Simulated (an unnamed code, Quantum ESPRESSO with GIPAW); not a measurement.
# 19F assignment in LaF3

The values are calculated: DFT, PBE, plane-wave PAW (pslibrary 1.0.0 recipes), scalar-relativistic, GIPAW shieldings (Quantum ESPRESSO with GIPAW, a patched development version). Shieldings are without the macroscopic shape term, which is common to all sites.

```cif
data_structure
_symmetry_space_group_name_H-M 'P 1'
_symmetry_Int_Tables_number 1
_cell_length_a 4.2324
_cell_length_b 4.2324
_cell_length_c 4.2324
_cell_angle_alpha 127.121
_cell_angle_beta 127.121
_cell_angle_gamma 78.053
_cell_volume 46.71
loop_
_atom_site_label
_atom_site_type_symbol
_atom_site_fract_x
_atom_site_fract_y
_atom_site_fract_z
_atom_site_occupancy
La1 La 0.00000 0.00000 0.00000 1
F2 F 0.50000 0.50000 0.00000 1
F3 F 0.75000 0.25000 0.50000 1
F4 F 0.25000 0.75000 0.50000 1
```

The cell is an entry of the Crystallography Open Database; it need not be the form that is stable at ambient conditions.

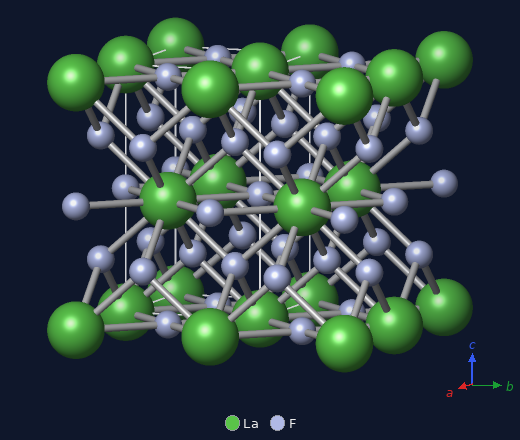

The structure (lanthanum green, fluorine light blue). 2×2×1 conventional cells are drawn. Some periodic images of atoms are drawn too.

The F sites:

| site | atom no. | atoms in cell | site symmetry | surroundings | bonds (Å) |
| --- | --- | --- | --- | --- | --- |
| F(1) | 2 | 1 | 4/mmm | bound to La4 | 2.665 |
| F(2) | 3 | 2 | -4m2 | bound to La4 | 2.501 |

The lines to be assigned:

| line | σ_iso (ppm) | relative area | span (ppm) | skew |
| --- | --- | --- | --- | --- |
| A | 80.8 | 1 | 122.9 | -1.00 |
| B | 47.2 | 2 | 115.1 | 1.00 |

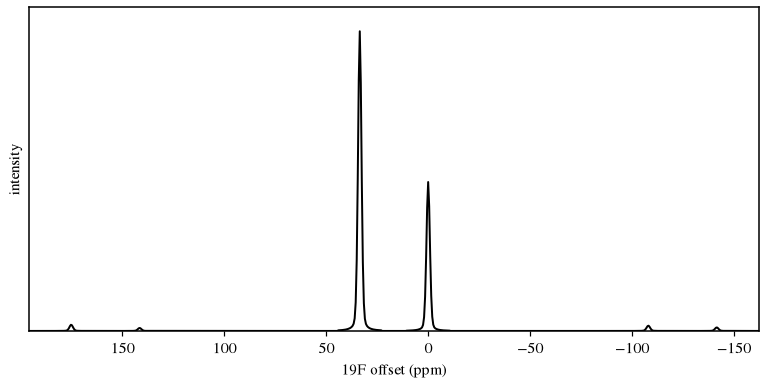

Simulated spectrum: 19F MAS at 40 kHz, 7.05 T (282.5 MHz), lines broadened by 2 ppm; the axis counts ppm from the isotropic position of the most shielded site, as −Δσ; rigid lattice, with dipolar and J couplings left out. Lines over 1.5 % of the strongest (ppm: area): 175.1: 0.02, 33.6: 1.00, 0.0: 0.50, -108.0: 0.02.

Q: Assign the lines to the sites.

The calculated assignment is A is F(1) (bound to La4); B is F(2) (bound to La4). The areas settle A and B, whose multiplicities are unique.

Measured cost of this study's runs, whether or not they are used above (PBE, LaF3, 4 atoms, k-mesh 6×6×6, cutoff 85 Ry), all on 2 MPI ranks of AMD EPYC 9R45 (Zen 5), shared host:

| program | run | wall time |
| --- | --- | --- |
| Quantum ESPRESSO's pw.x | SCF | 39 s |
| Quantum ESPRESSO's gipaw.x | NMR shieldings | 4.6 min |

Each time is that of one step. Some steps read the files of earlier runs, which need not all be listed here.

[Banner, clock, file and message-heading lines were taken out of the pw.x and gipaw.x logs.]

[Logs are printed without paths, hosts, clocks, repeated set-up lines and the standing remarks that a program may print on its own settings, such as how far it seeks lower states.]

[Hosts, paths, dates, database ids (printed as entryN), source tags and the programs' standing remarks are cut or masked in the printed files.]

[This study's Quantum ESPRESSO runs used a patched development version (8.0dev).]
